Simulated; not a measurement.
# Charge states of Na_i in NaF

A Na interstitial, placed in a void with 8 neighbours (Na_i) in NaF (Fm3̄m), in a supercell of 54 atoms. The energies are HSE06 results of an electronic-structure code. Formation energies are given under F-rich conditions. The solid line is the lowest formation energy, dotted lines continue each charge state, and the slope is the charge.

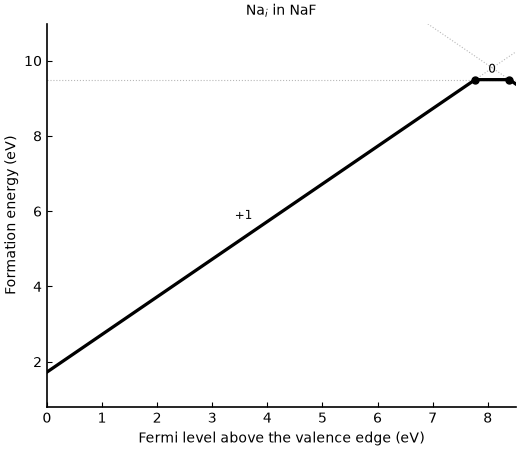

From the valence edge to the conduction edge the lowest charge state goes +1 → 0 → −1. The transition levels are ε(+1/0) = 7.77 eV and ε(0/−1) = 8.39 eV above the valence edge. ε(0/−1) lies so close to a band edge that a cell of 54 atoms can't tell it from a shallow level.

Charge states from +1 to −1 were run. Only this site was run; in some charge states another one may be lower. The corrections for finite cell size reach 0.69 eV. The gap is 8.51 eV in HSE06; for gaps this wide it too falls short as a rule. Compounds other than the host aren't considered in these limits.

Unless a measurement is named, the values are calculated.

Measured cost of this study's runs, whether or not they are used above, on shared hosts:

| run | level | formula | atoms | charge | k-mesh | cutoff | hardware | wall time |
| --- | --- | --- | --- | --- | --- | --- | --- | --- |
| relaxation of atoms, from a saved state | HSE06 | Na28F27 | 55 | -1 | 1×1×1 | 420 eV | 1 × NVIDIA GB200 (shared by up to 2 runs) with 32 threads of Arm Neoverse V2 | 2.9 s |
| relaxation of atoms, from a saved state | HSE06, spin-polarised | Na28F27 | 55 | 0 | 1×1×1 | 420 eV | 1 × NVIDIA GB200 (shared by up to 2 runs) with 32 threads of Arm Neoverse V2 | 4 s |
| relaxation of atoms, from a saved state | HSE06 | Na28F27 | 55 | +1 | 1×1×1 | 420 eV | 1 × NVIDIA GB200 (shared by up to 2 runs) with 32 threads of Arm Neoverse V2 | 2.8 s |
| SCF, from a saved state | HSE06 | Na28F27 | 55 | -1 | 1×1×1 | 420 eV | 1 × NVIDIA GB200 (shared by up to 2 runs) with 32 threads of Arm Neoverse V2 | 2.5 s |
| SCF and fields at the nuclei, from a saved state | HSE06, spin-polarised | Na28F27 | 55 | 0 | 1×1×1 | 420 eV | 1 × NVIDIA GB200 (shared by up to 2 runs) with 32 threads of Arm Neoverse V2 | 6.3 s |
| SCF, from a saved state | HSE06 | Na28F27 | 55 | +1 | 1×1×1 | 420 eV | 1 × NVIDIA GB200 (shared by up to 2 runs) with 32 threads of Arm Neoverse V2 | 2.5 s |
| SCF and bands | HSE06 | NaF | 2 | 0 | 3×3×3 | 420 eV | 1 × NVIDIA GB200 (shared by up to 2 runs) with 32 threads of Arm Neoverse V2 | 4.1 s |
| place-levels (post-processing) | HSE06 | Na28F27 | 55 | 0 | – | – | 32 threads of Arm Neoverse V2 | 0.16 s |

Each time is that of one step. Some steps read the files of earlier runs, which need not all be listed here.
